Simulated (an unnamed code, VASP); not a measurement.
**Mo in two plane-wave programs**

Wanted: the spread between two codes on one cell, functional and k mesh. The cell is taken from a series of VASP runs on this material, whose earlier steps may have relaxed, scaled or displaced it; both programs get it as it stands. Valence electrons are named where the data sets of a main pair hold unlike numbers.

Method: plane waves, with VASP 6.6.1 beside it; band structure at PBE, in the unnamed code.

## (1) The starting structure

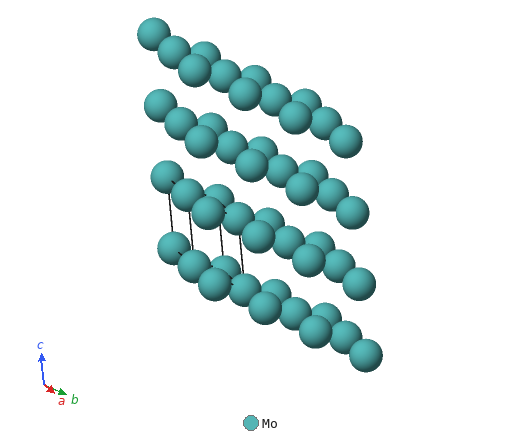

The cell as given, slightly off an axis (molybdenum teal). 2×3×3 cells are drawn. Some periodic images of atoms are drawn too.

## (2) the unnamed code: band structure, PBE

The unnamed code runs on its default PAW (the set named soft_2) files.

With cell and atoms fixed, the geometry can't cause a difference; cores, projectors, grids and the points listed under the comparison can.

File input.yaml:

```yaml
crystal:
  lattice:
    - [-1.55149, 1.598652, 1.625771]
    - [1.543896, -1.560981, 1.580505]
    - [1.54191, 1.551401, -1.5881]
  atoms:
    - { symbol: Mo, position: [0.0, 0.0, 0.0] }
hamiltonian:
  xc: pbe
  pseudopotentials: { kind: paw }
kpoints:
  mp_grid: { grid: [17, 17, 17] }
  band_path:
    path:
      - [0.5, 0.0, -0.5]
      - [0.4, 0.0, -0.4]
      - [0.26667, 0.0, -0.26667]
      - [0.13333, 0.0, -0.13333]
      - [0.0, 0.0, 0.0]
      - [-0.1, 0.0, 0.0]
      - [-0.2, 0.0, 0.0]
      - [-0.33333, 0.0, 0.0]
      - [-0.46667, 0.0, 0.0]
      - [0.0, 0.0, -0.43333]
      - [0.0, 0.0, -0.3]
      - [0.0, 0.0, -0.16667]
      - [0.0, 0.0, -0.06667]
      - [0.0, 0.03333, 0.0]
      - [0.0, 0.16667, 0.0]
      - [0.0, 0.3, 0.0]
      - [0.0, 0.43333, 0.0]
      - [0.46667, 0.46667, -0.46667]
      - [0.36667, 0.36667, -0.36667]
      - [0.23333, 0.23333, -0.23333]
      - [0.1, 0.1, -0.1]
      - [0.0, 0.0, 0.0]
      - [-0.13333, 0.13333, 0.0]
      - [-0.26667, 0.26667, 0.0]
      - [-0.36667, 0.36667, 0.0]
      - [-0.5, 0.5, 0.0]
      - [0.0, 0.4, -0.4]
      - [0.0, 0.26667, -0.26667]
      - [0.0, 0.13333, -0.13333]
      - [0.0, 0.0, 0.0]
    npoints: 1
scf:
  occupations: { method: fermi_dirac, width: 0.05 }
  n_extra_bands: 6
output:
  forces: true
  stress: true
  eigenvalues: true
```

Run with:

```
dft run input.yaml --threads 2 --pin off --max-ram 4608MiB --backend cpu --events-out ev --progress --plain --runs-dir out
```

Numbers of over 12 decimals in the logs are rounded to 6 here.

What it wrote:

```text
scf.n_extra_bands = 6 over 7 filled bands (N_el = 14.0): the run solves 13 bands
Engine: dft, aarch64-unknown-linux-gnu
Pseudopotentials: kind: paw
Pseudopotential: Mo, paw, valence charge 14, recommended cutoff 420 eV (normal), Mo.paw
Functional definition: PBE
  parameter kappa = 0.804
  parameter beta = 0.066725
  exchange = pbe_x(kappa = kappa, mu = beta*pi^2/3)
  correlation = pbe_c(beta = beta)
Crystal: 1 atoms, lattice volume = 15.581 Å³
Basis set: ecut = 420 eV, 321 PW (Γ), exchange–correlation on 40×40×40 points (8 copies of the dense FFT grid, shifted against one another)
Bands: 13, of which v1, the nominal top of the filled ones, is band 7 counted from 1 (6 counted from 0)
Symmetry: 2 space group operations
Space group: P-1 (ITA 2), of the structure as read, at distance tolerance 2.5e-5 Å
k-points: 2457 of 4913
Non-local potential: Mo, projectors of the file, l = 0: 3, l = 1: 2, l = 2: 2, l = 3: 1
PAW form: soft (Blöchl's): semilocal exchange-correlation on the pseudo side does not see the compensation charge
PAW one-centre angular grid: Mo, 590 points (default); XC on 64 Gauss nodes
Initial density: superposition of atomic densities (neutral atoms: chi_scale 0, normalization atom), corrected by the library's trained network
Initial wavefunctions: pseudopotential atomic-orbital guess
Functional: x = pbe(κ = 0.804, μ = 0.219515), c = pbe(β = 0.066725)
SCF iter   1: F=—  HF=-4956.008746 eV  |F-HF|=—  |Δ(HF+E_count)|=         —  Δρ=3.35e-3  dr2=8.59e-4  ethr=1.77e-3  ⟨swp⟩=5.2  Hψ=182322  notcnv=0
preconditioner: auto → none  [metal: Δε(μ)=0.006 eV  Ē_g=11.801 eV  σ=0.050 eV  W_gap=0.03  n_scr=0 (ndim 8)  ℏωp=23.0 eV  f_vac=0.000  D(μ)=0.53/eV (n_scr^D=0)]
SCF iter   2: F=—  HF=-4956.008591 eV  |F-HF|=—  |Δ(HF+E_count)|=   1.56e-4  Δρ=1.63e-3  dr2=1.56e-4  ethr=6.14e-6  ⟨swp⟩=2.0  Hψ=58070  notcnv=0  defer=329
SCF iter   3: F=—  HF=-4956.008597 eV  |F-HF|=—  |Δ(HF+E_count)|=   6.11e-6  Δρ=2.57e-4  dr2=6.46e-6  ethr=1.12e-6  ⟨swp⟩=1.0  Hψ=30013  notcnv=0  defer=329
SCF iter   4: F=—  HF=-4956.008596 eV  |F-HF|=—  |Δ(HF+E_count)|=   7.21e-7  Δρ=5.03e-5  dr2=1.45e-7  ethr=4.61e-8  ⟨swp⟩=2.7  Hψ=45554  notcnv=0  defer=329
iter 5 did not close the SCF: its close was put off for the readings that it lacked (scf_convergence_deferred on its scf_iter line)
SCF iter   5: F=-4956.008596 eV  HF=-4956.008596 eV  |F-HF|=1.53e-9  |Δ(HF+E_count)|=   1.24e-8  Δρ=9.82e-6  dr2=6.14e-9  ethr=1.04e-9  ⟨swp⟩=1.9  Hψ=38423  notcnv=0  defer=329
SCF iter   6: F=-4956.008596 eV  HF=-4956.008596 eV  |F-HF|=9.09e-13  |Δ(HF+E_count)|=   3.04e-9  Δρ=1.54e-6  dr2=1.04e-10  ethr=4.38e-11  ⟨swp⟩=4.4  Hψ=119164  notcnv=0
SCF 1 converged in 6 iterations: F = -4956.008596 eV  dr2 = 1.04e-10
  greatest PAW one-centre occupation: 0.998 electrons in one spin orbital (limit 2), on the Mo atom at site 0 (counted from 0), in its partial waves of l = 0
NSCF: frozen V_eff on 30 k-points
SCF converged after 6 iterations
Free energy (F): -4956.008596 eV
Harris-Foulkes:  -4956.008596 eV  (|F-HF|=9.09e-13)
Internal energy: -4956.004019 eV  (E = F + TS)
E sigma→0 (E₀):  -4956.006308 eV
Entropy (-TS):   -0.004577 eV (-4.577 meV/atom)
Fermi energy:    21.219547 eV
--- Per-component energies (eV) ---
  E_band       = -53.823852
  E_kinetic    = 441.221367
  E_local      = -781.692553  (includes V_loc(G=0)·N_el)
  E_nonlocal   = 142.619544
  E_hartree    = 258.613262
  E_xc         = -183.693125
  E_vxc        = -229.285726  (∫ρ·V_xc dr)
  E_paw        = -3201.237532  (= ΣΔE_a)
  E_vpaw       = -143.913194  (= ΣTr[D̂ρ^β])
  E_aug_tail   = 0.000043  (compensation charges beyond the density's cutoff)
  E_ewald      = -1631.835026
  E_smearing   = -0.004577  (= −TS)
  E_closure    = 0.000000  (closes the sum)
  Σ components = -4956.008596   (vs F -4956.008596, Δ=0.00e0)
--- Forces (eV/Å), atoms counted from 1 ---
  atom   1  Mo     0.00000000     0.00000000     0.00000000
  max |Σ_I F_I| component: 0.00e0 eV/Å
--- Stress (GPa, compression-positive) ---
       10.293849       0.604730       0.461226
        0.604730       3.342393      -2.700645
        0.461226      -2.700645      -2.024506
  P = ⅓ Tr σ = 3.8706 GPa (38.706 kbar)
--- Band table (eV; the first three rows and the last of 2457) ---
  k-point 0: bands = [... 3 lower, -13.3222, 13.9483, 19.5688, 19.7236, 20.1574, 22.6065, 23.0867, 35.4606, ... 2 higher]
  k-point 1: bands = [... 3 lower, -13.3356, 14.1063, 19.5723, 19.7754, 20.1361, 22.6042, 22.9613, 35.7220, ... 2 higher]
  k-point 2: bands = [... 3 lower, -13.3491, 14.5543, 19.3639, 19.9223, 20.2909, 22.5480, 22.7668, 36.3190, ... 2 higher]
  k-point 2456: bands = [... 3 lower, -13.3741, 16.3064, 18.0184, 20.9660, 22.7506, 23.4889, 25.9612, 33.0668, ... 2 higher]
```

It took 27 s on 2 threads of Arm Neoverse N1, shared host; peak memory 0.72 GiB; 53 s of CPU time.

Reading the cycles: dr2 is the Hartree energy of the density residual (eV), the measure of convergence; HF is the Harris–Foulkes estimate of the energy, which meets the free energy F at convergence.

## (3) VASP: band structure, PBE

The same cell, functional, mesh and smearing now go to VASP, with its own data sets.

Lines of VASP's logs that name or quote its potential files are left out.

File INCAR:

```
SYSTEM = Mo
PREC = Accurate
ENCUT = 400
EDIFF = 1E-06
NELM = 100
ISMEAR = -1
SIGMA = 0.05
LREAL = .FALSE.
ALGO = Normal
GGA = PE
NBANDS = 18
LASPH = .TRUE.
LORBIT = 11
LWAVE = .FALSE.
LCHARG = .FALSE.
KPAR = 2
```

File POSCAR:

```
Mo
1.0
   -1.5514900000      1.5986520000      1.6257710000
    1.5438960000     -1.5609810000      1.5805050000
    1.5419100000      1.5514010000     -1.5881000000
Mo
1
Direct
    0.0000000000      0.0000000000      0.0000000000
```

File KPOINTS:

```
Automatic mesh
0
Gamma
17 17 17
0 0 0
```

File KPOINTS_OPT:

```
Line mode
16
Line-mode
Reciprocal
  0.50000000   0.00000000  -0.50000000 X
  0.00000000   0.00000000   0.00000000 GAMMA

  0.00000000   0.00000000   0.00000000 GAMMA
 -0.50000000   0.00000000   0.00000000 Y

  0.00000000   0.00000000  -0.50000000 L
  0.00000000   0.00000000   0.00000000 GAMMA

  0.00000000   0.00000000   0.00000000 GAMMA
  0.00000000   0.50000000   0.00000000 Z

  0.50000000   0.50000000  -0.50000000 N
  0.00000000   0.00000000   0.00000000 GAMMA

  0.00000000   0.00000000   0.00000000 GAMMA
 -0.50000000   0.50000000   0.00000000 M

  0.00000000   0.50000000  -0.50000000 R
  0.00000000   0.00000000   0.00000000 GAMMA
```

The projector-augmented-wave data sets are Mo_sv (PBE family, release 64).

Run with:

```
mpirun -np 2 vasp_std
```

What it wrote:

```text
[banner, memory and clock lines left out]
running    2 mpi-ranks, on    1 nodes
 distrk:  each k-point on    1 cores,    2 groups
 distr:  one band on    1 cores,    1 groups

 POSCAR found type information on POSCAR Mo
 POSCAR found :  1 types and       1 ions
 LDA part: xc-table for (Slater+PW92), standard interpolation
 POSCAR, INCAR and KPOINTS ok, starting setup
 FFT: planning ... GRIDC
 FFT: planning ... GRID_SOFT
 FFT: planning ... GRID
 WAVECAR not read
 entering main loop
       N       E                     dE             d eps       ncg     rms          rms(c)
DAV:   1     0.844171836380E+02    0.84417E+02   -0.63240E+03 91172   0.660E+02
DAV:   2    -0.103811284722E+02   -0.94798E+02   -0.90756E+02100504   0.226E+02
DAV:   3    -0.115714749932E+02   -0.11903E+01   -0.11858E+01101878   0.252E+01
DAV:   4    -0.115738692383E+02   -0.23942E-02   -0.23941E-02 99660   0.130E+00
DAV:   5    -0.115738783648E+02   -0.91264E-05   -0.91247E-05 98608   0.729E-02    0.148E+01
DAV:   6    -0.110045622150E+02    0.56932E+00   -0.41022E-01 91968   0.742E+00    0.412E+00
DAV:   7    -0.109233970552E+02    0.81165E-01   -0.81321E-02 95864   0.327E+00    0.945E-01
DAV:   8    -0.109194504609E+02    0.39466E-02   -0.40006E-03 94948   0.579E-01    0.178E-01
DAV:   9    -0.109194983689E+02   -0.47908E-04   -0.80645E-05107432   0.838E-02    0.800E-02
DAV:  10    -0.109195058912E+02   -0.75223E-05   -0.12996E-05 96522   0.345E-02    0.363E-03
DAV:  11    -0.109195062760E+02   -0.38484E-06   -0.13269E-07 54732   0.327E-03
   1 F= -.10919506E+02 E0= -.10917212E+02  d E =-.458883E-02
 Start KPOINTS_OPT (optional k-point list driver)
k-point batch [1-112\112]
       N       E                     dE             ncg
DAV:   1     0.276723728923E+05   -0.41723E+05     4128
DAV:   2     0.168403124387E+05   -0.10832E+05     4562
DAV:   3     0.167028491369E+05   -0.13746E+03     4576
DAV:   4     0.167025467193E+05   -0.30242E+00     4466
DAV:   5     0.167025454135E+05   -0.13058E-02     4484
DAV:   6     0.167025454032E+05   -0.10312E-04     4478
DAV:   7     0.167025454030E+05   -0.18449E-06     3534
```

Parts of OUTCAR (step 3):

```text
ion  position               nearest neighbor table
   1  0.000  0.000  0.000-

  LATTYP: Found a triclinic cell.
 ALAT       =     2.7052305995
 B/A-ratio  =     1.6351401874
 C/A-ratio  =     0.9991880393
 COS(alpha) =     0.0047809432
 COS(beta)  =     0.3488845057
 COS(gamma) =     0.8055502654

 Subroutine GETGRP returns: Found  2 space group operations
 (whereof  2 operations were pure point group operations)

The static configuration has the point symmetry S_2 .

 Found   2457 irreducible k-points:

   k-points           NKPTS =   2457   k-points in BZ     NKDIM =   2457   number of bands    NBANDS=     18

   dimension x,y,z NGX =    18 NGY =   18 NGZ =   18
   dimension x,y,z NGXF=    36 NGYF=   36 NGZF=   36

   ENCUT  =  400.0 eV  29.40 Ry    5.42 a.u.   4.50  4.41  4.41*2*pi/ulx,y,z

   NELECT =      14.0000    total number of electrons

 k-points in reciprocal lattice and weights: Automatic mesh
   0.00000000  0.00000000  0.00000000       0.000
   0.05882353  0.00000000 -0.00000000       0.000
   0.11764706 -0.00000000  0.00000000       0.000
   0.17647059 -0.00000000 -0.00000000       0.000
   0.23529412 -0.00000000  0.00000000       0.000
   0.29411765  0.00000000  0.00000000       0.000
   0.35294118 -0.00000000  0.00000000       0.000
   0.41176471 -0.00000000  0.00000000       0.000
   0.47058824 -0.00000000  0.00000000       0.000
[...]
-0.11764706 -0.05882353  0.47058824       0.000
  -0.05882353 -0.05882353  0.47058824       0.000

 average (electrostatic) potential at core
       1 -69.1313

 E-fermi :  12.6819

 k-point     1 :       0.0000    0.0000    0.0000
  band No.  band energies     occupation
    ...
      4     -21.8640      2.00000
      5       5.4013      2.00000
      6      11.0301      2.00000
      7      11.1859      2.00000
      8      11.6198      2.00000
      9      14.0716      0.00000
     10      14.5515      0.00000
     11      27.0516      0.00000
     12      27.5516      0.00000
     13      27.9019      0.00000
    ...

 k-point     2 :       0.0588    0.0000   -0.0000
  band No.  band energies     occupation
    ...
      4     -21.8638      2.00000
      5       5.5488      2.00000
      6      11.0121      2.00000
      7      11.1193      2.00000
      8      11.7447      2.00000
      9      13.9774      0.00000
     10      14.5444      0.00000
     11      27.3156      0.00000
     12      27.6747      0.00000
     13      28.1405      0.00000
    ...

 k-point     3 :       0.1176   -0.0000    0.0000
  band No.  band energies     occupation
    ...
      4     -21.8640      2.00000
      5       5.9670      2.00000
      6      10.9155      2.00000
      7      10.9490      2.00000
      8      12.1323      1.99997
      9      13.7741      0.00000
     10      14.5388      0.00000
     11      27.7778      0.00000
     12      28.1294      0.00000
     13      28.8418      0.00000
    ...

  Total        0.9600332      0.2850296     -0.2369171      0.0588734     -0.2626479      0.0451686
  in kB       98.7204226     29.3096555    -24.3622416      6.0539696    -27.0081448      4.6446959
  external PRESSURE =      34.5559455 kB  Pullay stress =       0.0000000 kB

  energy-cutoff  :      400.00
  volume of cell :       15.58
      direct lattice vectors                 reciprocal lattice vectors
    -1.551490000  1.598652000  1.625771000     0.001732702  0.313774459  0.308205831
     1.543896000 -1.560981000  1.580505000     0.324825514 -0.002751546  0.312689980
     1.541910000  1.551401000 -1.588100000     0.325045857  0.318479053 -0.002971992

 POSITION                                       TOTAL-FORCE (eV/Angst)
 -----------------------------------------------------------------------------------
      0.00000      0.00000      0.00000         0.000000      0.000000     -0.000000
 -----------------------------------------------------------------------------------
    total drift:                                0.000000      0.000000      0.000000

  FREE ENERGIE OF THE ION-ELECTRON SYSTEM (eV)
  ---------------------------------------------------
  free  energy   TOTEN  =       -10.9195062760 eV

  energy  without entropy=      -10.9149174502  energy(sigma->0) =      -10.91721186

 total charge
# of ion       s       p       d       tot
------------------------------------------
    1        2.384   6.209   3.916  12.509

[... 3 further parts left out ...]
```

Spin-orbit coupling is off here; it would split degenerate levels. The path and its labels are those of the sheared lattice, so a letter need not mean the same point as in the unstrained cell.

## (4) Comparison

Known differences besides the potentials themselves: the cutoff is 420 eV in the unnamed code and 400 eV in VASP. Total energies have different zeros and are not compared.

Compared:

| quantity | unnamed code | VASP | difference |
| --- | --- | --- | --- |
| pressure (GPa) | 3.87 | 3.46 | +0.41 |

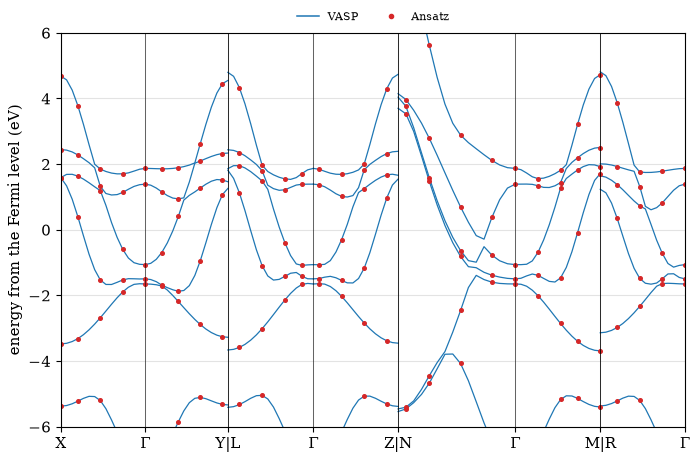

Bands from VASP (lines) and levels from the unnamed code (dots). Dots without a line are higher empty bands that the VASP plot leaves out.

Levels from 3 eV below to 2 eV above the Fermi level differ by 2 meV r.m.s. and 7 meV at most; each VASP level is matched to the nearest of the unnamed code, which flatters the figure a little.

## (5) What came out

```yaml
r_m_s_difference_of_levels_near_the_fermi_level_band_structure_pbe: 2.2 meV
```

In words: The r.m.s. difference of levels near the Fermi level is 2.2 meV (band structure, PBE), within the 80 meV picked in this series as the mark of a large difference. How closely two codes agree says nothing of how well the functional describes the real material.

[Lines on the potential files, build, host, timing and source positions are cut from VASP's logs without a mark.]

[Logs are printed without paths, hosts, clocks, repeated set-up lines and the standing remarks that a program may print on its own settings, such as how far it seeks lower states.]

[Hosts, paths, dates, database ids (printed as entryN), source tags and the programs' standing remarks are cut or masked in the printed files.]
